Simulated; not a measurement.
# A hop: Be_i in SnO₂

A Be interstitial in SnO₂ (P4₂/mnm), in a supercell of 72 atoms. A path for a Be atom between two relaxed sites was found by the nudged elastic band method with five images, the highest of which climbs to the saddle (PBEsol). Points are images; the line only guides the eye.

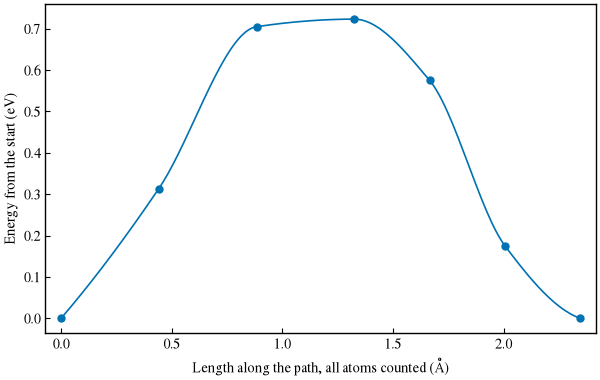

The barrier is 0.72 eV, the same both ways to within 0.01 eV. At the highest image the moving Be atom is 1.59 Å from its nearest neighbour, an O atom, against 1.65 Å at the start. With an assumed attempt frequency of 10¹³ per second, that means about 2.8 × 10⁸ hops per second at 800 K.

Unless a measurement is named, the values are calculated.

Measured cost: 19 min on 4 threads of Arm Neoverse V2, shared host (nudged elastic band, PBEsol, BeSn24O48, 73 atoms, k-mesh 1×1×1, cutoff 420 eV).
